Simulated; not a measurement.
## Phonon calculation of P

System: P (1 atom in the cell).
Method: DFT PBE+D3(BJ), scalar-relativistic, plane waves, PAW, no spin polarisation.

The structure derives from an entry of the Crystallography Open Database. It belongs to a series of runs on one base structure; here: response run with phcut800.

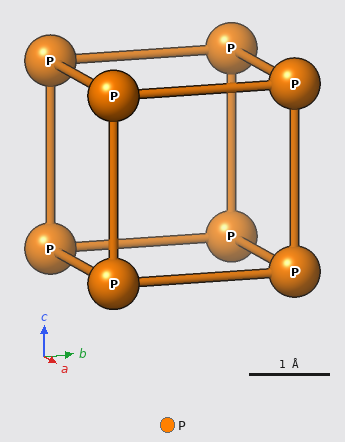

The structure (ball-and-stick view of the cell of the calculation, seen slightly off an axis). Near neighbours in the crystal (not all of them lie inside the picture): P has 6 P at 2.41 Å.

Input file:
```yaml
crystal:
  lattice:
    - [2.4099996654, 0.0, 0.0]
    - [0.0, 2.4099996654, 0.0]
    - [0.0, 0.0, 2.4100202306]
  atoms:
    - { symbol: P, position: [0.0, 0.0, 0.0] }
basis:
  ecutwfc: 800
kpoints:
  mp_grid: { grid: [20, 20, 20] }
hamiltonian:
  xc: pbe
  dispersion: d3bj
scf:
  occupations: { method: fermi_dirac, width: 0.15 }
output:
  eigenvalues: true
phonons:
  method: dfpt
```

Run on 1 thread of Intel Xeon @ 2.50GHz (Skylake/Cascade Lake), 32 GiB of memory available, shared host.

Launched with:
```bash
dft run input.yaml --threads 1 --pin off --max-ram 3072MiB --backend cpu --events-out ev --progress --plain --runs-dir out
```

What the program printed:
```
Warning: 32 symmetry operations that the atoms keep within the bar at which the run's group was sought (crystal.symmetry.tolerance 1.0e-5, or twice it) were not taken beside the 16 unitary ones that the detection took (of a slab, those that keep its plane). If the more symmetric cell is meant, write the vectors of crystal.lattice to more decimals, or, with the positions in fractional coordinates, give it by lengths and angles (which lays the cell in the standard orientation, to which the deck's other Cartesian keys then refer), with the lengths that are meant to be equal typed equal, the angles likewise, and each angle that the symmetry fixes typed at its exact value (of a frozen-density pass: in the run whose state it reads). The detection then takes those 32 too, where the atoms keep them as a group. The lattice (crystal.lattice as typed, or as saved on a frozen-density pass laid at its state's geometry) misses each of them by more than the tolerance, the farthest off changing a squared length by the fraction 1.7e-5. The run does not impose them: its cell is that one, or, where this deck is also told that its lattice was moved onto its group, that cell laid onto the operations that were taken. If the cell is strained on purpose, what lies past the tolerance is rightly left out.
zone centre: on kpoints.mp_grid the ground state, and the responses unless they are solved on pairs of k-points, stand on 1331 of the mesh's 8000 k-points, reduced under 8 symmetry operations, with k and −k counted as one. Each operation leaves every solved displacement unchanged or reverses it
Engine: dft, x86_64-unknown-linux-gnu
Pseudopotentials: kind: paw
Pseudopotential: P, paw, valence charge 5, recommended cutoff 420 eV (normal), P.paw
Functional definition: PBE
  parameter kappa = 0.804
  parameter beta = 0.06672455060314922
  exchange = pbe_x(kappa = kappa, mu = beta*pi^2/3)
  correlation = pbe_c(beta = beta)
Crystal: 1 atoms, lattice volume = 13.998 Å³
Basis set: ecut = 800 eV, 739 PW (Γ), exchange–correlation on 48×48×48 points (8 copies of the dense FFT grid, shifted against one another)
Bands: 7, of which v1, the nominal top of the filled ones, is band 3 counted from 1 (2 counted from 0)
Symmetry: 16 space group operations
k-points: 1331 of 8000 (irreducible under 8 space group operations)
Non-local potential: P, projectors of the file, l = 0: 2, l = 1: 2, l = 2: 2
PAW form: soft (Blöchl's): semilocal exchange-correlation on the pseudo side does not see the compensation charge
PAW one-centre angular grid: P, 110 points (default); XC on 64 Gauss nodes
Initial density: superposition of atomic densities (neutral atoms: chi_scale 0, normalization atom), corrected by the library's trained network
Initial wavefunctions: pseudopotential atomic-orbital guess
Functional: x = pbe(κ = 0.804, μ = 0.2195149727645171), c = pbe(β = 0.06672455060314922)
SCF iter   1: F=—  HF=-756.087124 eV  |F-HF|=—  |Δ(HF+E_count)|=         —  Δρ=2.64e-3  dr2=6.80e-4  ethr=1.77e-3  ⟨swp⟩=5.9  Hψ=85430  notcnv=0
preconditioner: auto → none  [metal: Δε(μ)=0.020 eV  Ē_g=16.151 eV  σ=0.150 eV  W_gap=0.03  n_scr=0 (ndim 8)  ℏωp=22.2 eV  f_vac=0.000  D(μ)=0.33/eV (n_scr^D=0)]
SCF iter   2: F=—  HF=-756.087112 eV  |F-HF|=—  |Δ(HF+E_count)|=   1.20e-5  Δρ=1.18e-3  dr2=9.97e-5  ethr=1.36e-5  ⟨swp⟩=1.8  Hψ=21508  notcnv=0
SCF iter   3: F=—  HF=-756.087135 eV  |F-HF|=—  |Δ(HF+E_count)|=   2.36e-5  Δρ=2.13e-4  dr2=3.50e-6  ethr=1.99e-6  ⟨swp⟩=1.1  Hψ=9279  notcnv=0
SCF iter   4: F=—  HF=-756.087136 eV  |F-HF|=—  |Δ(HF+E_count)|=   9.94e-7  Δρ=1.20e-5  dr2=1.80e-8  ethr=6.99e-8  ⟨swp⟩=1.4  Hψ=9893  notcnv=0
SCF iter   5: F=—  HF=-756.087136 eV  |F-HF|=—  |Δ(HF+E_count)|=   5.65e-7  Δρ=1.72e-6  dr2=2.81e-10  ethr=3.61e-10  ⟨swp⟩=2.4  Hψ=12562  notcnv=0
SCF iter   6: F=—  HF=-756.087136 eV  |F-HF|=—  |Δ(HF+E_count)|=  2.12e-10  Δρ=2.49e-7  dr2=1.02e-11  ethr=1.00e-12  ⟨swp⟩=7.8  Hψ=53041  notcnv=0
SCF iter   7: F=-756.087136 eV  HF=-756.087136 eV  |F-HF|=5.68e-13  |Δ(HF+E_count)|=  4.32e-12  Δρ=7.50e-8  dr2=9.91e-13  ethr=1.00e-12  ⟨swp⟩=4.9  Hψ=25710  notcnv=0
SCF 1 converged in 7 iterations: F = -756.087136 eV  dr2 = 9.91e-13
  greatest PAW one-centre occupation: 0.799 electrons in one spin orbital (limit 2), on the P atom at site 0 (counted from 0), in its partial waves of l = 0
```

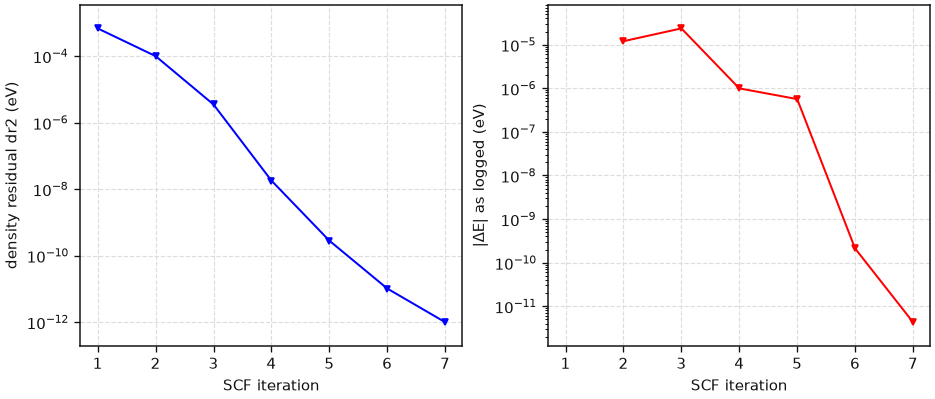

Convergence of the self-consistent field: density residual dr2 and size of the energy change against the SCF iteration. The residual falls at every step.

```
DFPT response loops at Γ: preconditioner auto → Kerker (q_TF=auto, 2.298 Å⁻¹) (partly filled bands, converged f_vac=0.000); β = 1.00, the filter's whole step (`scf.mixing.beta` (0.50) is not read by the response loops under this deck's `scf.mixing.preconditioner`; to damp them name `kerker` or `kerker_dos`, under which they read `scf.mixing.beta`, and type it under 1.00, their step now; both keys bind the ground state too); Broyden in place of MSR1
SCF converged after 7 iterations
Free energy (F): -756.087136 eV
Harris-Foulkes:  -756.087136 eV  (|F-HF|=5.68e-13)
Internal energy: -756.063051 eV  (E = F + TS)
E sigma→0 (E₀):  -756.075093 eV
Entropy (-TS):   -0.024084 eV (-24.084 meV/atom)
Fermi energy:    11.750651 eV
--- Per-component energies (eV) ---
  E_band       = 23.765368
  E_kinetic    = 72.563182
  E_local      = -23.125452  (includes V_loc(G=0)·N_el)
  E_nonlocal   = 33.338690
  E_hartree    = 5.356513
  E_xc         = -62.555074
  E_vxc        = -62.280399  (∫ρ·V_xc dr)
  E_paw        = -569.227468  (= ΣΔE_a)
  E_vpaw       = -7.443684  (= ΣTr[D̂ρ^β])
  E_aug_tail   = -0.000000  (compensation charges beyond the density's cutoff)
  E_ewald      = -211.908544
  E_disp       = -0.504899  (pairwise vdW)
  E_smearing   = -0.024084  (= −TS)
  E_closure    = 0.000000  (closes the sum)
  Σ components = -756.087136   (vs F -756.087136, Δ=0.00e0)
--- Band table (eV; the first three rows and the last of 1331) ---
  k-point 0: bands = ["-5.2616", "16.8868", "16.8872", "16.8872", "18.3144", "18.3145", "26.4011"]
  k-point 1: bands = ["-5.2027", "15.5805", "16.9339", "16.9339", "18.3607", "19.5462", "26.6001"]
  k-point 2: bands = ["-5.0265", "13.7518", "17.0731", "17.0731", "18.4978", "21.1214", "27.2185"]
  k-point 1330: bands = ["9.4186", "9.4186", "9.4188", "10.4530", "16.1575", "16.1576", "16.1576"]
--- Phonons (Γ-DFPT): 2 representative perturbations + reference, on 1331 of 8000 k-points (Σ response iterations 6) ---
  k mesh reduced under 8 symmetry operations, with k and −k counted as one. Each operation leaves every solved displacement unchanged or reverses it
  ASR residual: 1.093e-4 → 0.000e0 eV/Å²; symmetrization residual: 8.132e-20 eV/Å²
  pairwise dispersion correction: d3bj (s6 = 1.0, s8 = 0.7875, a1 = 0.4289, a2_bohr = 4.4407), with the weights of each atom's references fixed at the reference crystal's, and the forces and stress that the weights' published response gives there kept as a pressure on the atom's counted neighbours (hamiltonian.dispersion)
  ASR residual per site (eV/Å²): 1.09e-4
  Γ frequencies (cm⁻¹): 0.00 0.00 0.00
  non-analytic LO–TO correction: not included (Born effective charges unavailable; polar crystals: no LO–TO splitting at Γ)
```

Key numbers:

```json
{"quantity": "outcome", "value": "converged"}
{"quantity": "space group (tolerance 0.01 Å)", "value": "Pm-3m (221)"}
{"quantity": "electrons treated", "value": "5"}
{"quantity": "free energy", "value": "−756.0871 eV"}
{"quantity": "Fermi energy", "value": "11.751 eV"}
{"quantity": "gap on the k-point mesh", "value": "none (metallic)"}
{"quantity": "wall time", "value": "56 s"}
{"quantity": "peak memory", "value": "0.98 GiB"}
```

Results for this metal are sensitive to the k-point mesh. Warnings of the run: near-symmetries of the structure were not used.
